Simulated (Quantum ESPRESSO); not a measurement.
# Optical response of CdI2, part 3 of 3

Wanted: where CdI2 starts to absorb, how strongly, and its refractive index. The cell comes from an older database entry, whose edges can differ from later determinations, mostly by under a per cent.

Quantum ESPRESSO 7.5; DFT, PBE, plane waves with norm-conserving potentials (PseudoDojo), scalar-relativistic, independent-particle optical response without local fields and without the non-local commutator.

So far. Step 2 (Ground state): There is a gap, 2.40 eV on this mesh (points off the mesh can give less), so no carriers' term is needed.

### 5. Dielectric function

The spectrum is a sum over vertical transitions between filled and empty bands at the fixed density, so many empty bands are needed.

This step: DFT, PBE, plane waves with norm-conserving potentials (PseudoDojo), scalar-relativistic, independent-particle optical response without local fields and without the non-local commutator (Quantum ESPRESSO 7.5).

epsilon.in

```
&inputpp
  prefix = 'x'
  outdir = './tmp'
  calculation = 'eps'
/
&energy_grid
  smeartype = 'gauss'
  intersmear = 0.2
  wmin = 0.0
  wmax = 22
  nw = 500
/
```

Started as:

```bash
mpirun -n 4 epsilon.x -nk 4 -in epsilon.in
```

What it wrote:

```text
[banner, memory and clock lines left out]

     Broadcasting variables...

     IMPORTANT: XC functional enforced from input :
     Exchange-correlation= PBE
                           (   1   4   3   4   0   0   0)
     Any further DFT definition will be discarded

     G-vector sticks info

     Fermi energy [eV] is:  4.75569
     The system is a dielectric...
     metallic system: redefining wmin =     0.000000

     Performing eps calculation...

     xx,yy,zz plasmon frequences [eV] are:    14.067506761   14.067506803   14.067684963
```

Wall time 3.5 s (4 MPI ranks of Arm Neoverse V2, shared host); peak memory 0.07 GiB; 14 s of CPU time.

Numbers from this step:

| Quantity | Value |
| --- | --- |
| electronic dielectric constant ε∞, mean over x, y and z (by symmetry where fewer were run) | 5.316 |
| main peak of Im epsilon, first axis | 5.834 eV |
| centre of weight of the strongest loss peak in the window | 16.10 eV |

Some rows of epsi_x.dat:

```text
# energy grid [eV]     epsi_x  epsi_y  epsi_z
#
    0.176352705    0.006027106    0.006027106    0.005876891
    1.234468938    0.050604252    0.050604252    0.050509006
    2.292585170    0.189338860    0.189338861    0.225986196
    3.350701403    2.764892557    2.764892557    3.563181505
    4.408817635    6.763136744    6.763136745    3.679482585
    5.466933868    6.896200660    6.896200661    8.315655574
    6.525050100    5.779453677    5.779453679    7.483069030
    7.583166333    4.840969762    4.840969764    4.362483759
    8.641282565    2.804427039    2.804427041    3.951328363
    9.699398798    2.070220169    2.070220172    1.804575153
   10.757515030    1.335049976    1.335049980    1.356167892
   11.815631263    0.929256104    0.929256108    0.827962315
   12.873747495    1.024368925    1.024368930    1.047762222
   13.931863727    0.999198961    0.999198966    0.876540730
   14.989979960    0.485577282    0.485577288    0.598318498
   16.048096192    0.366897821    0.366897828    0.368377662
   17.106212425    0.368804261    0.368804270    0.358676912
   18.164328657    0.337609639    0.337609649    0.355446764
   19.222444890    0.316478870    0.316478881    0.353537782
   20.280561122    0.282384338    0.282384351    0.289324273
   21.338677355    0.256767631    0.256767646    0.282721997
```

The Im ε has structure finer than the step of the table below, so its rows give means over 1 eV, whole bins alone (the curve runs from 0 to 22 eV). Peaks (eV: height): E ∥ x or y 3.9: 7.85, 5.2: 8.03, 5.8: 8.91; E ∥ z 3.5: 5.18, 4.6: 4.43, 5.6: 9.39, 6.7: 8.05, 8.2: 4.18.

Values under the direct gap are tails of Lorentzian lines. Im ε against photon energy; means over each step:

| photon energy (eV) | E ∥ x or y | E ∥ z |
| --- | --- | --- |
| 1 | 0.0398 | 0.0396 |
| 2 | 0.140 | 0.164 |
| 3 | 1.64 | 2.52 |
| 4 | 6.35 | 3.94 |
| 5 | 6.16 | 4.67 |
| 6 | 6.53 | 7.54 |
| 7 | 4.88 | 6.32 |
| 8 | 4.46 | 3.83 |
| 9 | 2.70 | 2.99 |
| 10 | 1.86 | 1.75 |
| 11 | 1.22 | 1.33 |
| 12 | 0.938 | 0.915 |
| 13 | 0.926 | 0.959 |
| 14 | 0.982 | 0.906 |
| 15 | 0.538 | 0.612 |
| 16 | 0.396 | 0.386 |
| 17 | 0.387 | 0.377 |
| 18 | 0.346 | 0.348 |
| 19 | 0.328 | 0.335 |
| 20 | 0.285 | 0.287 |
| 21 | 0.249 | 0.289 |

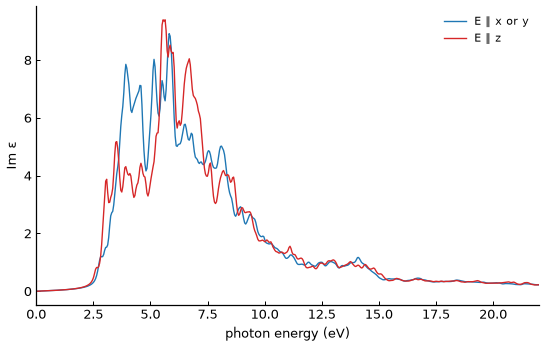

Im ε against photon energy.

The Re ε by photon energy:

| photon energy (eV) | E ∥ x or y | E ∥ z |
| --- | --- | --- |
| 0 | 5.37 | 5.20 |
| 2 | 6.27 | 6.11 |
| 4 | 6.01 | 5.21 |
| 6 | -0.773 | 1.27 |
| 8 | -0.0278 | 0.0350 |
| 10 | -1.12 | -0.895 |
| 12 | -0.249 | -0.247 |
| 14 | 0.0912 | -0.0438 |
| 16 | 0.123 | 0.111 |
| 18 | 0.379 | 0.388 |
| 20 | 0.464 | 0.475 |
| 22 | 0.529 | 0.532 |

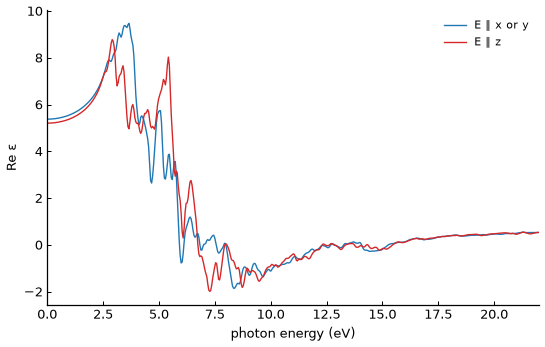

Re ε against photon energy.

The loss function −Im 1/ε at q → 0 has structure finer than the step of the table below, so its rows give means over 1 eV, whole bins alone (the curve runs from 0 to 22 eV). Peaks (eV: height): E ∥ x or y 13.3: 1.24, 15.3: 2.50; E ∥ z 12.3: 1.27, 15.5: 2.73.

Values under the direct gap are tails of Lorentzian lines. The loss function −Im 1/ε at q → 0 by energy loss; means over each step:

| energy loss (eV) | E ∥ x or y | E ∥ z |
| --- | --- | --- |
| 1 | 0.00126 | 0.00134 |
| 2 | 0.00333 | 0.00400 |
| 3 | 0.0207 | 0.0367 |
| 4 | 0.0731 | 0.0880 |
| 5 | 0.113 | 0.0778 |
| 6 | 0.150 | 0.123 |
| 7 | 0.206 | 0.156 |
| 8 | 0.213 | 0.253 |
| 9 | 0.316 | 0.284 |
| 10 | 0.414 | 0.431 |
| 11 | 0.646 | 0.633 |
| 12 | 1.01 | 0.994 |
| 13 | 1.08 | 1.04 |
| 14 | 0.997 | 1.10 |
| 15 | 1.82 | 1.66 |
| 16 | 2.14 | 2.22 |
| 17 | 1.76 | 1.73 |
| 18 | 1.31 | 1.32 |
| 19 | 1.22 | 1.16 |
| 20 | 1.01 | 0.948 |
| 21 | 0.794 | 0.873 |

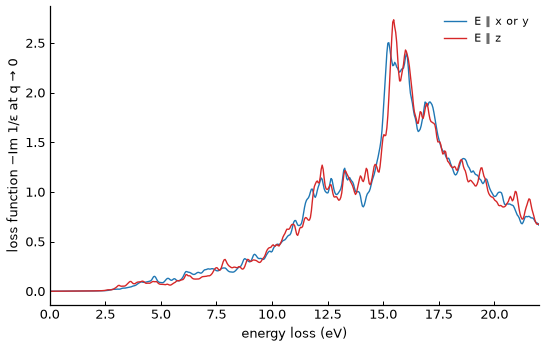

Loss function −Im 1/ε at q → 0 against energy loss.

Refractive index n and extinction k against photon energy:

| photon energy (eV) | n, E ∥ x or y | k, E ∥ x or y | n, E ∥ z | k, E ∥ z |
| --- | --- | --- | --- | --- |
| 0.0 | 2.32 | 0 | 2.28 | 0 |
| 2.5 | 2.68 | 0.0566 | 2.68 | 0.0855 |
| 5.0 | 2.63 | 1.11 | 2.61 | 0.721 |
| 7.5 | 1.60 | 1.50 | 1.26 | 1.59 |
| 10.0 | 0.707 | 1.27 | 0.722 | 1.19 |
| 12.5 | 0.676 | 0.740 | 0.687 | 0.708 |
| 15.0 | 0.402 | 0.596 | 0.477 | 0.627 |
| 17.5 | 0.627 | 0.260 | 0.637 | 0.271 |
| 20.0 | 0.710 | 0.199 | 0.717 | 0.197 |

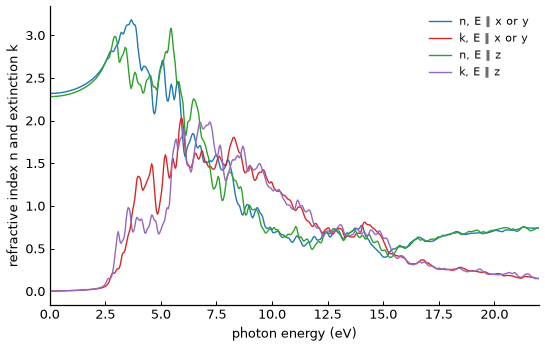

Refractive index n and extinction k against photon energy.

The reflectivity at normal incidence has structure finer than the step of the table below, so its rows give means over 1 eV, whole bins alone (the curve runs from 0 to 22 eV). Peaks (eV: height): E ∥ x or y 3.9: 32.2, 5.2: 32.2, 6.0: 39.2, 6.9: 32.4, 8.4: 41.2, 9.7: 39.3, 11.4: 34.0; E ∥ z 6.0: 36.5, 7.3: 42.1, 7.7: 38.2, 8.8: 41.4, 9.5: 41.5, 11.8: 34.7, 15.3: 29.5.

Table of reflectivity at normal incidence by photon energy; means over each step:

| photon energy (eV) | E ∥ x or y (%) | E ∥ z (%) |
| --- | --- | --- |
| 1 | 16.4 | 15.9 |
| 2 | 18.6 | 18.2 |
| 3 | 24.1 | 23.9 |
| 4 | 29.6 | 22.0 |
| 5 | 27.5 | 24.6 |
| 6 | 32.0 | 32.5 |
| 7 | 29.6 | 37.9 |
| 8 | 33.9 | 31.8 |
| 9 | 35.1 | 36.6 |
| 10 | 36.3 | 36.3 |
| 11 | 32.8 | 30.0 |
| 12 | 22.8 | 25.6 |
| 13 | 18.1 | 18.4 |
| 14 | 18.6 | 18.3 |
| 15 | 26.1 | 25.1 |
| 16 | 14.0 | 14.5 |
| 17 | 9.78 | 9.36 |
| 18 | 6.24 | 6.30 |
| 19 | 5.65 | 5.26 |
| 20 | 4.48 | 4.10 |
| 21 | 3.42 | 3.67 |

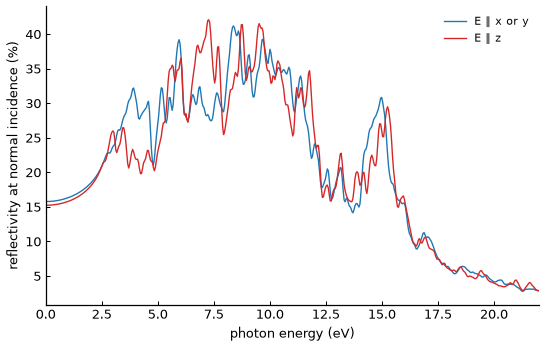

Reflectivity at normal incidence against photon energy.

At chosen wavelengths:

| wavelength (nm) | n xy | k xy | R (%) xy | 1/α xy | n z | k z | R (%) z | 1/α z |
| --- | --- | --- | --- | --- | --- | --- | --- | --- |
| 1550 | 2.34 | 0.006 | 16.1 | 20 µm | 2.31 | 0.006 | 15.6 | 20 µm |
| 1064 | 2.37 | 0.010 | 16.5 | 8.6 µm | 2.33 | 0.010 | 16.0 | 8.5 µm |
| 800 | 2.42 | 0.015 | 17.2 | 4.3 µm | 2.38 | 0.015 | 16.7 | 4.1 µm |
| 633 | 2.49 | 0.023 | 18.3 | 2.2 µm | 2.46 | 0.025 | 17.8 | 2.0 µm |
| 532 | 2.60 | 0.039 | 19.8 | 1.1 µm | 2.59 | 0.048 | 19.6 | 881 nm |
| 308 | 2.75 | 1.340 | 30.6 | 18 nm | 2.43 | 0.833 | 21.9 | 29 nm |
| 248 | 2.63 | 1.109 | 27.0 | 18 nm | 2.61 | 0.720 | 22.9 | 27 nm |

Below the direct gap, k and the depth come from the tails of the Lorentzian lines, not from transitions.

Rows near the edge hang on the gap, which this functional as a rule makes too small, and phonon-assisted absorption is left out.

At 1064 nm the birefringence n(z) − n(x) is -0.037: the crystal is uniaxial negative at this level.

### 6. Results

| Item | Value |
| --- | --- |
| electronic dielectric constant ε∞, mean over x, y and z (by symmetry where fewer were run) (independent particles) | 5.32 |
| main peak of Im epsilon, first axis | 5.83 eV |
| centre of weight of the strongest loss peak in the window, first axis | 16.1 eV |

**Reading.** At this level (PBE, independent particles) CdI2 has a mean ε∞ = 5.32 and n = 2.34 at 1550 nm (E ∥ x), and Im ε peaks at 5.8 eV (E ∥ x). Distinct maxima of Im ε, read by a parabola through the highest points, lie at 3.93 eV (7.9), 5.16 eV (8.0), 5.52 eV (7.3) and 5.83 eV (8.9) for E ∥ x or y. The static values by axis are 5.37 (xy), 5.20 (z). At 1064 nm the birefringence n(z) − n(x) is -0.037: the crystal is uniaxial negative at this level. Excitons and phonon-assisted transitions are missing, and so are local fields; PBE gaps are as a rule too small, which pulls the onset down and ε∞ up. Spin-orbit coupling is left out although heavy atoms are present. epsilon.x leaves out the commutator of the non-local potential, so its intensities are off, as a rule too high. The sum runs over mesh points, so small or evenly spaced maxima can still be ripples of the mesh.

[Machine, clock, banner and «Message from routine» lines are left out of the logs.]

[Logs are printed without paths, hosts, clocks, repeated set-up lines and the standing remarks that a program may print on its own settings, such as how far it seeks lower states.]

[Hosts, paths, dates, database ids (printed as entryN), source tags and the programs' standing remarks are cut or masked in the printed files.]
